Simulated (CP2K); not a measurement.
## A series of single points on BeCo

System: BeCo (Pm-3m, 2 atoms in the cell).
Method: Kohn-Sham DFT of a periodic cell, PBEsol, GTH-PBE with UZH-TZVP basis, spin-polarised (CP2K 2026.2).

The 6 runs differ only in the geometry, by an even scaling of the cell at fixed fractional positions. The structure derives from an entry of the Crystallography Open Database.

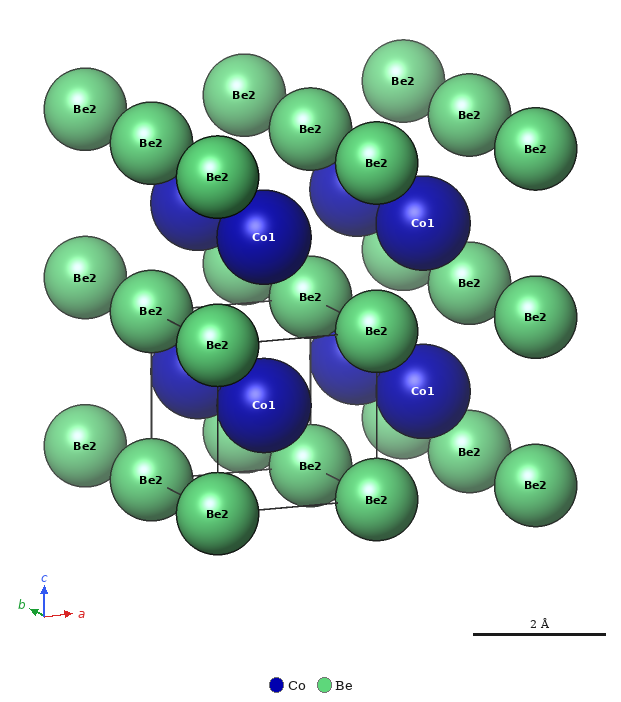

Figure 1. The structure of run 4 (spheres-only view of the cell of the calculation, repeated 2 × 2 × 2, seen slightly off an axis; atoms are numbered from 1 in the order of the input). An atom can appear more than once, as a periodic image.

## Input of run 4
```
&GLOBAL
  PROJECT beco_eos
  RUN_TYPE ENERGY_FORCE
  PRINT_LEVEL LOW
&END GLOBAL
&FORCE_EVAL
  METHOD QS
  STRESS_TENSOR ANALYTICAL
  &DFT
    BASIS_SET_FILE_NAME BASIS_MOLOPT_UZH
    POTENTIAL_FILE_NAME POTENTIAL_UZH
    UKS T
    MULTIPLICITY 4
    WFN_RESTART_FILE_NAME previous-RESTART.kp
    &MGRID
      CUTOFF 850
      REL_CUTOFF 60
      NGRIDS 4
    &END MGRID
    &QS
      METHOD GPW
      EPS_DEFAULT 1.0E-10
    &END QS
    &KPOINTS
      SCHEME MONKHORST-PACK 10 10 10
      GAMMA_CENTERED T
      SYMMETRY T
      SYMMETRY_BACKEND SPGLIB
    &END KPOINTS
    &SCF
      SCF_GUESS RESTART
      EPS_SCF 1.0E-6
      MAX_SCF 150
      ADDED_MOS 13 16
      CHOLESKY OFF
      EPS_EIGVAL 1.0E-7
      &DIAGONALIZATION ON
        ALGORITHM STANDARD
      &END DIAGONALIZATION
      &MIXING ON
        METHOD PULAY_MIXING
        ALPHA 0.4
        BETA 1.5
        NBUFFER 6
      &END MIXING
      &SMEAR ON
        METHOD FERMI_DIRAC
        ELECTRONIC_TEMPERATURE [K] 580.226
      &END SMEAR
    &END SCF
    &XC
      &XC_FUNCTIONAL
        &PBE
          PARAMETRIZATION PBESOL
        &END PBE
      &END XC_FUNCTIONAL
    &END XC
    &PRINT
      &KPOINTS ON
      &END KPOINTS
      &MULLIKEN ON
      &END MULLIKEN
      &MO ON
        ENERGIES T
        OCCUPATION_NUMBERS T
        &EACH
          QS_SCF 0
        &END EACH
        ADD_LAST NUMERIC
      &END MO
    &END PRINT
  &END DFT
  &SUBSYS
    &CELL
      ABC 2.6232587811 2.6232587811 2.6232587811
      ALPHA_BETA_GAMMA 90.0000000000 90.0000000000 90.0000000000
      PERIODIC XYZ
    &END CELL
    &COORD
      SCALED
      Co  0.5000000000 0.5000000000 0.5000000000
      Be  0.0000000000 0.0000000000 0.0000000000
    &END COORD
    &KIND Co
      BASIS_SET TZVP-MOLOPT-PBE-GTH-q17
      POTENTIAL GTH-PBE-q17
      MAGNETIZATION 2.0
    &END KIND
    &KIND Be
      BASIS_SET TZVP-MOLOPT-PBE-GTH-q4
      POTENTIAL GTH-PBE-q4
    &END KIND
    &PRINT
      &ATOMIC_COORDINATES ON
      &END ATOMIC_COORDINATES
      &CELL ON
      &END CELL
    &END PRINT
  &END SUBSYS
  &PRINT
    &FORCES ON
    &END FORCES
    &STRESS_TENSOR ON
    &END STRESS_TENSOR
  &END PRINT
&END FORCE_EVAL
```

Command:
```bash
OMP_NUM_THREADS=1 cp2k.psmp -i beco_eos.inp -o beco_eos.out
```

Run 3 differs from it as follows:
```diff
-      ABC 2.6232587811 2.6232587811 2.6232587811
+      ABC 2.5885095401 2.5885095401 2.5885095401
```

## Results, with one run withheld

| run | volume per atom (Å³) | free energy per atom, from the lowest run given (meV) | pressure (GPa) |
| --- | --- | --- | --- |
| 1 | 8.318 | 2.56 | 4.71 |
| 2 | 8.495 | 0.00 | 0.02 |
| 3 | 8.672 | ? | ? |
| 4 | 9.026 | 19.70 | −11.33 |
| 5 | 9.203 | 33.92 | −14.37 |
| 6 | 9.380 | 51.33 | −17.10 |

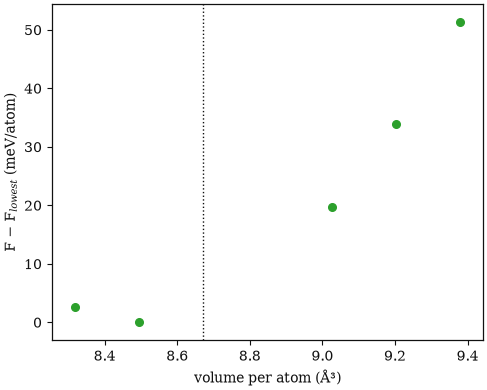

Figure 2. Free energy per atom of the runs given; the dotted line marks run 3.

What should run 3 give?

A cubic polynomial in V^(−2/3) (the Birch–Murnaghan form), fitted to the 5 runs given, misses them by under 0.01 meV per atom. With x = V^(−2/3) − 0.23340 Å⁻², it reads F = 10.025 − 2959.4 x + 2.1804e+05 x² + 53261 x³ (meV per atom). At run 3 it gives 2.32 meV per atom, and the run itself gives 2.34. The slope of the fit gives a pressure −dF/dV of −4.16 GPa there, and the run prints −4.18 GPa. The fit has its minimum at 8.496 Å³ per atom, where V d²F/dV² gives 212 GPa: the bulk modulus at this level, since symmetry fixes the shape and the positions.

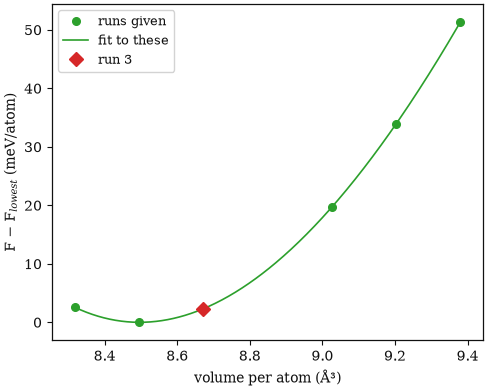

Figure 3. The fit and the withheld run.

## Some lines of the output (run 3)
```
[...]
 CELL| Volume [angstrom^3]:                                            17.344002
 CELL_REF| Volume [angstrom^3]:                                        17.344002
                        Smear method:                                FERMI_DIRAC
  Step     Update method      Time    Convergence         Total energy    Change
  Fermi energy:                                                 0.41869215116303
  Total energy:                                              -159.79033669027294
  Total energy (extrapolated to T->0):                       -159.79008538421232
 MO| E(Fermi):            0.418692 a.u.         11.393193 eV
```

Run times: 6 timed runs behind this (PBEsol single point; inputs of 2 atoms) took 77 s to 2.2 min of wall time each (median 93 s), on one thread of Arm Neoverse V2. The hosts were shared, so the times are rough.
